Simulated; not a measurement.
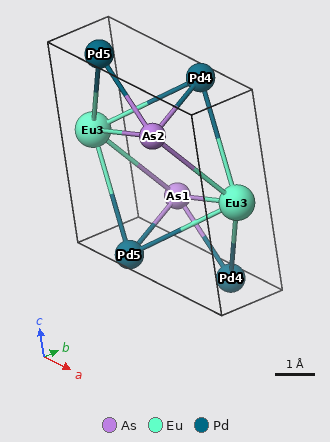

*The structure as given in the input (ball-and-stick view of the cell of the calculation, seen slightly off an axis; atoms are numbered from 1 in the order of the input). An atom can appear more than once, as a periodic image.*

**Single-point calculation, with input and output: EuPd₂As₂**

The run: single-point calculation of EuPd₂As₂ (P-1, 5 atoms in the cell). Method and program: DFT PBE, scalar-relativistic, plane waves, PAW, spin-polarised.

The structure derives from a Materials Project entry. Figures and captions count atoms from 1; the log counts them from 0 in places.

## Input file
```yaml
crystal:
  lattice:
    - [4.34911583, 0.0, 0.0]
    - [-0.00991375, 4.34926258, 0.0]
    - [-2.16431621, -2.17194728, 5.1768606]
  atoms:
    - { symbol: As, position: [0.37600487, 0.87861034, 0.25776568] }
    - { symbol: As, position: [0.62399513, 0.12138966, 0.74223432] }
    - { symbol: Eu, position: [0.0, 0.5, 0.5], spin: 7.0 }
    - { symbol: Pd, position: [0.74625055, 0.75062443, 0.99914465] }
    - { symbol: Pd, position: [0.25374945, 0.24937557, 0.00085535] }
basis:
  ecutwfc: 420
kpoints:
  mp_grid: { grid: [4, 4, 4] }
hamiltonian:
  xc: pbe
scf:
  occupations: { method: gaussian, width: 0.1 }
  lower_state_search: "off"
output:
  forces: true
  stress: true
  eigenvalues: true
  populations: true
  hubbard: { sites: [{ species: Eu, l: f }] }
magnetization:
  spin_polarized: true
```

Command:
```bash
dft run input.yaml --threads 8 --pin off --max-ram 14336MiB --backend cpu --events-out ev --progress --plain --runs-dir out
```

## The program's output
```
Eu: projections on atomic orbitals take those of the free atom [Kr 4d10] 4f7 5s2 5p6 5d0 6s2, of charge +0.00 (hamiltonian.pseudopotentials.projection_atoms); the dataset's partial waves leave at most 1.0e-3 of an orbital's norm unspanned inside its sphere
Engine: dft, aarch64-unknown-linux-gnu
Pseudopotentials: kind: paw
Pseudopotential: As, paw, valence charge 15, recommended cutoff 420 eV (normal), As.paw
Pseudopotential: Eu, paw, valence charge 17, recommended cutoff 420 eV (normal), Eu.paw
Pseudopotential: Pd, paw, valence charge 18, recommended cutoff 420 eV (normal), Pd.paw
Functional definition: PBE
  parameter kappa = 0.804
  parameter beta = 0.06672455060314922
  exchange = pbe_x(kappa = kappa, mu = beta*pi^2/3)
  correlation = pbe_c(beta = beta)
Crystal: 5 atoms, lattice volume = 97.923 Å³
Basis set: ecut = 420 eV, 1921 PW (Γ), exchange–correlation on 60×60×90 points (8 copies of the dense FFT grid, shifted against one another)
Bands: 54, of which v1, the nominal top of the filled ones, is band 42 counted from 1 (41 counted from 0)
Symmetry: 2 space group operations
Space group: P-1 (ITA 2), of the structure as read, at distance tolerance 4.6e-5 Å
Magnetic group: BNS 2.4 (UNI 4), of the structure as read, at distance tolerance 4.6e-5 Å
k-points: 36 of 64
Non-local potential: As, projectors of the file, l = 0: 2, l = 1: 2, l = 2: 3, l = 3: 1
Non-local potential: Eu, projectors of the file, l = 0: 3, l = 1: 2, l = 2: 2, l = 3: 3
Non-local potential: Pd, projectors of the file, l = 0: 2, l = 1: 2, l = 2: 2, l = 3: 1
PAW form: soft (Blöchl's): semilocal exchange-correlation on the pseudo side does not see the compensation charge
PAW one-centre angular grid: As, 590 points (default); XC on 64 Gauss nodes
PAW one-centre angular grid: Eu, 590 points (default); XC on 64 Gauss nodes
PAW one-centre angular grid: Pd, 590 points (default); XC on 64 Gauss nodes
Initial density: superposition of atomic densities (chi_scale 0.1, normalization cell)
Starting moments: Σ|m| = 7 μB on 1 of 5 sites
Initial wavefunctions: pseudopotential atomic-orbital guess
Functional: x = pbe(κ = 0.804, μ = 0.2195149727645171), c = pbe(β = 0.06672455060314922)
SCF iter   1: F=—  HF=-32435.813328 eV  |F-HF|=—  |Δ(HF+E_count)|=         —  Δρ=2.52e-1 (↑2.47e-1 ↓2.52e-1)  dr2=3.35e2  dr2_m=3.31e0  M=3.646 μB ∫|m|=3.934 μB  β_m=0.30  ethr=3.10e-3  ⟨swp⟩=5.9  Hψ=12783  notcnv=0
preconditioner: auto → Kerker (q_TF=auto, 2.654 Å⁻¹)  [metal: Δε(μ)=0.003 eV  Ē_g=8.283 eV  σ=0.100 eV  W_gap=0.02  n_scr=32 (ndim 8)  ℏωp=25.2 eV  f_vac=0.000  D(μ)=31.42/eV (n_scr^D=760)]
spin=Collinear: Kerker preconditioning applied to the charge; magnetization (m = ρ↑ − ρ↓) channel mixes plain (no charge-response kernel on spin).
SCF iter   2: F=—  HF=-32483.296484 eV  |F-HF|=—  |Δ(HF+E_count)|=    4.75e1  Δρ=4.94e-1 (↑4.94e-1 ↓2.17e-1)  dr2=5.11e2  dr2_m=1.97e1  M=1.192 μB ∫|m|=1.201 μB  β_m=0.30  ethr=3.10e-3  ⟨swp⟩=6.4  Hψ=11394  notcnv=0  defer=263
SCF iter   3: F=—  HF=-32426.986762 eV  |F-HF|=—  |Δ(HF+E_count)|=    5.63e1  Δρ=2.09e-1 (↑5.59e-2 ↓2.09e-1)  dr2=3.05e1  dr2_m=1.40e1  M=5.335 μB ∫|m|=5.453 μB  β_m=1.00  ethr=3.10e-3  ⟨swp⟩=4.3  Hψ=8668  notcnv=0  defer=314
SCF iter   4: F=—  HF=-32423.632613 eV  |F-HF|=—  |Δ(HF+E_count)|=    3.35e0  Δρ=1.40e-1 (↑1.40e-1 ↓5.61e-2)  dr2=8.74e0  dr2_m=8.42e0  M=6.878 μB ∫|m|=6.956 μB  β_m=1.00  ethr=3.10e-3  ⟨swp⟩=3.7  Hψ=8707  notcnv=0  defer=288
SCF iter   5: F=—  HF=-32423.109068 eV  |F-HF|=—  |Δ(HF+E_count)|=   5.24e-1  Δρ=5.74e-2 (↑5.74e-2 ↓2.46e-2)  dr2=1.38e0  dr2_m=1.45e0  M=7.022 μB ∫|m|=7.139 μB  β_m=1.00  ethr=3.10e-3  ⟨swp⟩=2.9  Hψ=6799  notcnv=0  defer=281
SCF iter   6: F=—  HF=-32425.550052 eV  |F-HF|=—  |Δ(HF+E_count)|=    2.44e0  Δρ=1.91e-1 (↑1.91e-1 ↓1.71e-2)  dr2=3.94e1  dr2_m=8.00e0  M=5.108 μB ∫|m|=5.213 μB  β_m=0.30  ethr=1.66e-3  ⟨swp⟩=4.6  Hψ=10343  notcnv=0  defer=276
SCF iter   7: F=—  HF=-32426.089481 eV  |F-HF|=—  |Δ(HF+E_count)|=   5.39e-1  Δρ=3.90e-2 (↑3.90e-2 ↓1.93e-2)  dr2=4.12e-1  dr2_m=7.60e-1  M=6.862 μB ∫|m|=7.052 μB  β_m=1.00  ethr=1.66e-3  ⟨swp⟩=3.9  Hψ=9091  notcnv=0  defer=221
SCF iter   8: F=—  HF=-32426.914840 eV  |F-HF|=—  |Δ(HF+E_count)|=   8.25e-1  Δρ=2.85e-2 (↑2.85e-2 ↓3.76e-3)  dr2=9.86e-1  dr2_m=1.59e-1  M=6.984 μB ∫|m|=7.130 μB  β_m=1.00  ethr=4.97e-4  ⟨swp⟩=2.1  Hψ=6069  notcnv=0  defer=235
SCF iter   9: F=—  HF=-32427.663152 eV  |F-HF|=—  |Δ(HF+E_count)|=   7.48e-1  Δρ=3.88e-3 (↑3.88e-3 ↓3.21e-3)  dr2=1.06e-2  dr2_m=7.82e-3  M=6.756 μB ∫|m|=6.931 μB  β_m=0.30  ethr=4.97e-4  ⟨swp⟩=3.2  Hψ=7439  notcnv=0  defer=235
Mixer restart at iter 9: flushing history
spin-set hold released at iteration 9 (site moments contracting): the magnetisation degrees of freedom join the quasi-Newton model from the next iteration; the mixer history was flushed
SCF iter  10: F=—  HF=-32428.115270 eV  |F-HF|=—  |Δ(HF+E_count)|=   4.52e-1  Δρ=5.83e-3 (↑5.83e-3 ↓3.04e-3)  dr2=7.78e-2  dr2_m=4.70e-3  M=6.789 μB ∫|m|=7.003 μB  β_m=0.65  ethr=1.27e-5  ⟨swp⟩=2.1  Hψ=7023  notcnv=0  defer=238
SCF iter  11: F=—  HF=-32429.299231 eV  |F-HF|=—  |Δ(HF+E_count)|=    1.18e0  Δρ=1.36e-1 (↑1.36e-1 ↓1.23e-2)  dr2=1.97e1  dr2_m=4.24e0  M=5.542 μB ∫|m|=5.750 μB  β_m=0.37  ethr=1.27e-5  ⟨swp⟩=4.4  Hψ=12070  notcnv=0  defer=323  recentre
SCF iter  12: F=—  HF=-32428.525523 eV  |F-HF|=—  |Δ(HF+E_count)|=   7.74e-1  Δρ=1.99e-3 (↑1.99e-3 ↓1.68e-3)  dr2=1.44e-2  dr2_m=5.07e-4  M=6.766 μB ∫|m|=6.968 μB  β_m=0.44  ethr=1.27e-5  ⟨swp⟩=4.3  Hψ=11449  notcnv=0  defer=247
SCF iter  13: F=—  HF=-32428.526609 eV  |F-HF|=—  |Δ(HF+E_count)|=   1.09e-3  Δρ=2.22e-3 (↑2.22e-3 ↓8.83e-4)  dr2=1.50e-3  dr2_m=2.07e-3  M=6.754 μB ∫|m|=6.919 μB  β_m=0.72  ethr=1.27e-5  ⟨swp⟩=2.2  Hψ=5574  notcnv=0  defer=247
SCF iter  14: F=—  HF=-32428.527379 eV  |F-HF|=—  |Δ(HF+E_count)|=   7.70e-4  Δρ=2.30e-3 (↑2.30e-3 ↓3.98e-4)  dr2=4.85e-3  dr2_m=1.38e-3  M=6.753 μB ∫|m|=6.906 μB  β_m=0.79  ethr=1.80e-6  ⟨swp⟩=2.1  Hψ=6124  notcnv=0  defer=247
SCF iter  15: F=—  HF=-32428.527503 eV  |F-HF|=—  |Δ(HF+E_count)|=   1.24e-4  Δρ=2.23e-3 (↑2.23e-3 ↓2.64e-4)  dr2=5.56e-3  dr2_m=1.11e-3  M=6.753 μB ∫|m|=6.903 μB  β_m=0.74  ethr=1.80e-6  ⟨swp⟩=1.0  Hψ=3622  notcnv=0  defer=247
SCF iter  16: F=—  HF=-32428.527222 eV  |F-HF|=—  |Δ(HF+E_count)|=   2.80e-4  Δρ=1.09e-3 (↑1.09e-3 ↓2.04e-4)  dr2=1.45e-3  dr2_m=2.69e-4  M=6.754 μB ∫|m|=6.915 μB  β_m=0.67  ethr=1.80e-6  ⟨swp⟩=1.5  Hψ=3720  notcnv=0  defer=247
SCF iter  17: F=—  HF=-32428.527151 eV  |F-HF|=—  |Δ(HF+E_count)|=   7.17e-5  Δρ=4.48e-4 (↑4.48e-4 ↓7.39e-5)  dr2=2.37e-4  dr2_m=4.65e-5  M=6.755 μB ∫|m|=6.922 μB  β_m=0.46  ethr=1.74e-6  ⟨swp⟩=1.0  Hψ=3628  notcnv=0  defer=247
SCF iter  18: F=—  HF=-32428.527137 eV  |F-HF|=—  |Δ(HF+E_count)|=   1.41e-5  Δρ=5.16e-5 (↑5.16e-5 ↓1.74e-5)  dr2=3.84e-6  dr2_m=4.82e-7  M=6.756 μB ∫|m|=6.928 μB  β_m=0.53  ethr=2.86e-7  ⟨swp⟩=1.3  Hψ=3693  notcnv=0  defer=247
SCF iter  19: F=—  HF=-32428.527132 eV  |F-HF|=—  |Δ(HF+E_count)|=   4.77e-6  Δρ=6.60e-6 (↑6.60e-6 ↓5.04e-6)  dr2=8.62e-8  dr2_m=1.05e-8  M=6.756 μB ∫|m|=6.927 μB  β_m=0.77  ethr=1.20e-10  ⟨swp⟩=11.8  Hψ=22214  notcnv=0
iter 20 met the thresholds in force, and the SCF goes on: an eigenvalue changes by 1.50 meV, over its tolerance of 0.50 meV (output.eigenvalues, Limitations)
SCF iter  20: F=-32428.527132 eV  HF=-32428.527132 eV  |F-HF|=5.69e-8  |Δ(HF+E_count)|=   8.18e-8  Δρ=7.24e-6 (↑7.24e-6 ↓2.16e-6)  dr2=8.02e-8  dr2_m=8.48e-9  M=6.756 μB ∫|m|=6.927 μB  β_m=0.83  ethr=1.04e-10  ⟨swp⟩=2.9  Hψ=12134  notcnv=0
SCF iter  21: F=-32428.527132 eV  HF=-32428.527132 eV  |F-HF|=1.12e-9  |Δ(HF+E_count)|=   4.25e-9  Δρ=9.53e-7 (↑9.53e-7 ↓5.34e-7)  dr2=2.15e-9  dr2_m=1.78e-10  M=6.756 μB ∫|m|=6.927 μB  ethr=9.66e-11  ⟨swp⟩=3.0  Hψ=10939  notcnv=0
SCF 1 converged in 21 iterations: F = -32428.527132 eV  dr2 = 2.15e-9
  greatest PAW one-centre occupation: 0.999 electrons in one spin orbital (limit 2), on the As atom at site 1 (counted from 0), in its partial waves of l = 2
```

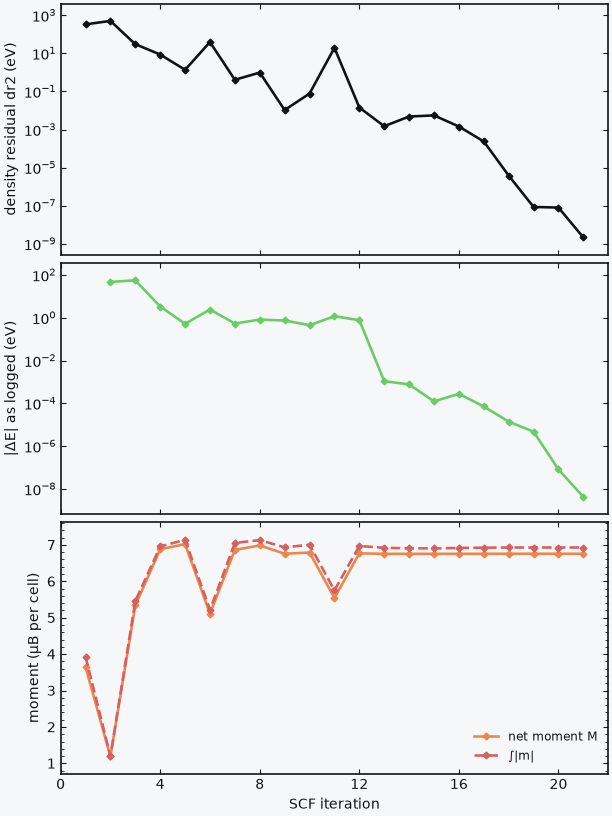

*Convergence of the self-consistent field: density residual dr2, size of the energy change and magnetic moment against the SCF iteration.*

The residual falls unevenly and jumps up by a factor of two or more 5 times on the way down. The net moment goes from 3.6 to 6.8 μB per cell, with excursions between 1.2 and 7.0 on the way.

```
SCF converged after 21 iterations
an eigenvalue changed by more than its tolerance at an iteration that met the thresholds in force, so the SCF went on 1 time: the last check found none over its tolerance
Magnetization: 6.7559 μB (44.8779 up, 38.1221 down)
Absolute magnetization: 6.9257 μB (∫|ρ↑−ρ↓|, with the PAW one-centre terms)
Spin contamination: 0.0865 ħ² per cell (⟨S²⟩ above its minimum at these occupations)
Per-site moments (μB) at R_I (Å): [(-0.01611108566783113, 1.034624674922646), (-0.016111085667831485, 1.034624674922646), (6.7085305016551455, 1.3644397158106123), (-0.019694474311049624, 1.0501013016676473), (-0.019694474311049665, 1.0501013016676473)]
Free energy (F): -32428.527132 eV
Harris-Foulkes:  -32428.527132 eV  (|F-HF|=1.12e-9)
Internal energy: -32428.505306 eV  (E = F + TS)
E sigma→0 (E₀):  -32428.516219 eV
Entropy (-TS):   -0.021826 eV (-4.365 meV/atom)
Fermi energy:    14.938962 eV
--- Per-component energies (eV) ---
  E_band       = -743.665455
  E_kinetic    = 1592.152662
  E_local      = -9347.546774  (includes V_loc(G=0)·N_el)
  E_nonlocal   = -437.387947
  E_hartree    = 4328.161897
  E_xc         = -676.714283
  E_vxc        = -789.717237  (∫ρ·V_xc dr)
  E_paw        = -17558.828796  (= ΣΔE_a)
  E_vpaw       = -417.487544  (= ΣTr[D̂ρ^β])
  E_aug_tail   = 0.000441  (compensation charges beyond the density's cutoff)
  E_ewald      = -10328.342506
  E_smearing   = -0.021826  (= −TS)
  E_closure    = 0.000000  (closes the sum)
  Σ components = -32428.527132   (vs F -32428.527132, Δ=0.00e0)
--- Forces (eV/Å), atoms counted from 1 ---
  atom   1  As     0.00186570    -0.01855365    -0.13557966
  atom   2  As    -0.00186570     0.01855365     0.13557966
  atom   3  Eu     0.00000000     0.00000000     0.00000000
  atom   4  Pd     0.01159772    -0.01783395     0.00944370
  atom   5  Pd    -0.01159772     0.01783395    -0.00944370
  max |Σ_I F_I| component: 0.00e0 eV/Å
--- Stress (GPa, compression-positive) ---
        0.619958       0.043109      -0.037484
        0.043109       0.702699      -0.068323
       -0.037484      -0.068323       0.591807
  P = ⅓ Tr σ = 0.6382 GPa (6.382 kbar)
--- Band table (eV; the first three rows and the last of 72) ---
  k-point 0 ↑: bands = ["-69.4649", "-69.4571", "-35.2539", "-35.2439", "-35.2386", "-35.2343", "-35.1792", "-35.1757", "-26.2420", "-21.0537", "-20.9993", "-20.9988", "-20.9672", "-20.9668", "-20.9577", "-20.9167", "-20.9146", "-20.9135", "-20.9095", "-4.9738", "-4.9674", "-4.9668", "2.0522", "4.6880", "8.5946", "10.1627", "10.1737", "10.8847", "11.3545", "11.7202", "11.7329", "12.4610", "12.5001", "12.9474", "13.4843", "13.4976", "13.8098", "14.4571", "14.4604", "14.6718", "14.7198", "14.7349", "14.7354", "14.7422", "15.0336", "15.7918", "15.7992", "16.6053", "18.0886", "18.6465", "19.2703", "19.2747", "20.3699", "20.3898"]
  k-point 1 ↑: bands = ["-69.4649", "-69.4571", "-35.2539", "-35.2439", "-35.2386", "-35.2343", "-35.1791", "-35.1757", "-26.2418", "-21.0537", "-20.9992", "-20.9988", "-20.9673", "-20.9668", "-20.9578", "-20.9175", "-20.9138", "-20.9132", "-20.9097", "-4.9838", "-4.9670", "-4.9663", "2.2661", "4.2687", "8.9454", "10.2235", "10.2328", "10.8939", "11.1009", "11.4729", "11.4858", "12.1960", "12.9483", "13.0635", "13.4280", "13.4351", "13.8100", "14.6244", "14.6256", "14.6757", "14.6820", "14.7275", "14.7816", "14.7820", "15.5348", "16.4409", "16.4446", "16.6230", "17.9751", "18.3557", "18.6473", "19.5828", "19.6118", "19.7649"]
  k-point 2 ↑: bands = ["-69.4649", "-69.4571", "-35.2540", "-35.2439", "-35.2386", "-35.2343", "-35.1791", "-35.1757", "-26.2416", "-21.0536", "-20.9992", "-20.9987", "-20.9673", "-20.9668", "-20.9578", "-20.9180", "-20.9133", "-20.9129", "-20.9101", "-4.9938", "-4.9664", "-4.9658", "2.5617", "3.8212", "9.0871", "10.3155", "10.3222", "10.9030", "11.0501", "11.2031", "11.2175", "11.9854", "12.9488", "13.4646", "13.4709", "13.8098", "14.5060", "14.6613", "14.6918", "14.6932", "14.6943", "14.7072", "14.8250", "14.8255", "15.6686", "15.9114", "16.8150", "17.3683", "17.3804", "17.8721", "18.4799", "18.9888", "19.0211", "20.3987"]
  k-point 35 ↓: bands = ["-69.4766", "-69.4765", "-35.2659", "-35.2629", "-35.2607", "-35.2577", "-35.1890", "-35.1878", "-23.2135", "-21.0566", "-21.0035", "-21.0029", "-20.9719", "-20.9705", "-20.9605", "-20.9214", "-20.9181", "-20.9172", "-20.9144", "-2.8476", "-2.8364", "-2.7215", "2.7005", "4.7265", "9.4665", "9.5801", "10.5912", "10.8966", "11.3636", "11.6263", "11.6572", "11.8024", "12.1004", "12.5890", "12.6010", "13.1135", "13.5761", "14.0696", "14.3042", "15.9630", "18.6661", "18.8187", "19.2077", "19.2794", "19.2962", "19.3429", "19.3632", "19.3831", "19.8952", "20.3111", "20.3267", "20.7968", "21.2139", "21.7208"]
--- Löwdin populations: 5 sites ---
  site symbol       q [e]    m [muB]
     0     As     15.4004    -0.0344
     1     As     15.4004    -0.0344
     2     Eu     17.1866     6.8474
     3     Pd     17.3004    -0.0143
     4     Pd     17.3004    -0.0143
  spilling = 0.004962 (of n_electrons = 83.000000)
--- Occupation matrices: 1 shell (Löwdin-built; ε = 2.00e-2, provisional) ---
  Eu2 f_4F: site group Ci (-1)
  Eu2 f_4F up     Tr n = 6.7516  λ = 0.922 0.950 0.959 0.960 0.980 0.990 0.990  [z(x2-y2) 1.00 Au(1.00) | 6× y(3x2-y2) 0.17 Au(1.00)]
  Eu2 f_4F dn     Tr n = 0.0340  λ = 0.004 0.004 0.004 0.006 0.006 0.006 0.006  [7× z3 0.14 Au(1.00)]
  Tr n, λ and their labels are of the run-group-symmetrised matrices; stabiliser: 2 of 4 elements of G0×{1,Θ} (closed), max defect 8.3e-16 at τ = 4.2e-3
```

## File populations.tsv
```
# site	symbol	l	j	q_up	q_dn
# orbitals = lowdin
# n_electrons = 83.000000
# spilling = 0.004962
# projection_atom_Eu: [Kr 4d10] 4f7 5s2 5p6 5d0 6s2
0	As	0_4S	-	0.829768	0.833791
0	As	1_4P	-	1.853707	1.884084
0	As	2_3D	-	4.999558	4.999524
1	As	0_4S	-	0.829768	0.833791
1	As	1_4P	-	1.853707	1.884084
1	As	2_3D	-	4.999558	4.999524
2	Eu	0_5S	-	0.986527	0.989246
2	Eu	0_6S	-	0.272872	0.255395
2	Eu	1_5P	-	2.995476	2.993652
2	Eu	2_5D	-	1.010508	0.897285
2	Eu	3_4F	-	6.751604	0.033987
3	Pd	0_4S	-	0.995179	0.995001
3	Pd	1_4P	-	2.995728	2.995542
3	Pd	2_4D	-	4.652143	4.666791
4	Pd	0_4S	-	0.995179	0.995001
4	Pd	1_4P	-	2.995728	2.995542
4	Pd	2_4D	-	4.652143	4.666791
```

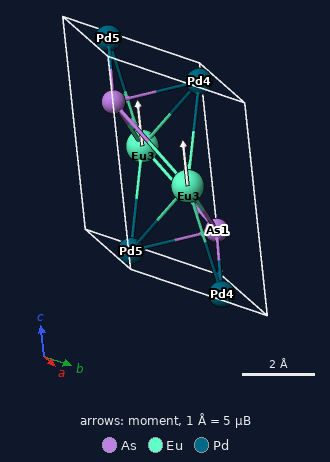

*Magnetic moments of the sites as white arrows (ball-and-stick view of the cell of the calculation, seen slightly off an axis; atoms are numbered from 1 in the order of the input); small moments hardly show. The run is collinear, so the axis drawn is arbitrary.*

Site moments: Eu3 (6.71 μB). They are counted near the atoms and needn't add up to the moment of the cell.

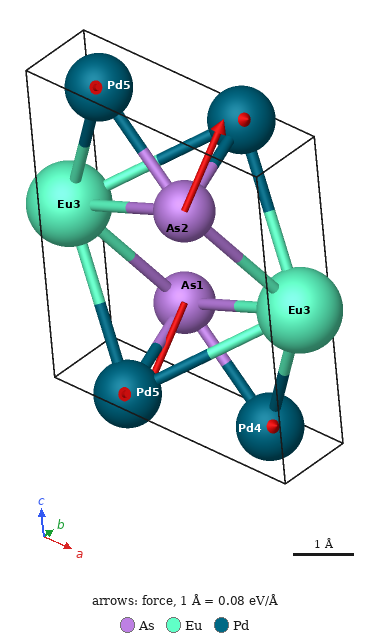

*Forces on the atoms as red arrows (ball-and-stick view of the cell of the calculation, seen slightly off an axis; atoms are numbered from 1 in the order of the input).*

The largest act on As1, As2 (0.14 eV/Å). The geometry is not a stationary point of this energy.

## Summary

- outcome: converged
- space group (tolerance 0.01 Å): P-1 (2)
- electrons treated: 83
- free energy: −32428.5271 eV
- Fermi energy: 14.939 eV
- gap on the k-point mesh: none (metallic)
- net moment of the cell: 6.76 μB
- integrated absolute moment: 6.93 μB
- pressure: 0.64 GPa
- largest force (length of the vector): 0.137 eV/Å
- hardware: 8 threads of Arm Neoverse N1, 24 GiB of memory available, shared host
- wall time: 15 s (CPU time 1.8 min)
- peak memory: 0.76 GiB

The electronic state found may not be the lowest one.
